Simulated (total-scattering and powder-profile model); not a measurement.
# CuSeO₄: how vibrations blur the distances

CuSeO₄, orthorhombic, space group Pnma (No. 62), a = 8.836 Å, b = 6.709 Å and c = 4.977 Å (computed by DFT). G(r) was computed for X-rays from the same positions with three strengths of thermal motion, and cut at Q = 18 Å⁻¹.

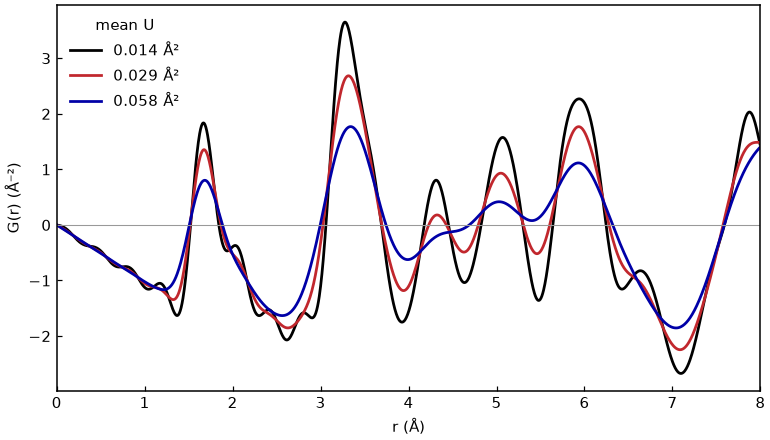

The highest peak shown, at 3.28 Å, sinks from 3.7 to 1.8 Å⁻² as the mean square displacement of the atoms (along one direction) goes from 0.014 to 0.058 Å². A pair's distance spreads by the displacements of both atoms, so its peak has the variance Uᵢ + Uⱼ; the number of pairs, and with it the area, stays. The model lets near neighbours move partly together, which keeps the first peaks sharper than the far ones. The structure is taken as given: this run doesn't tell whether it is the form that the compound takes at room conditions.
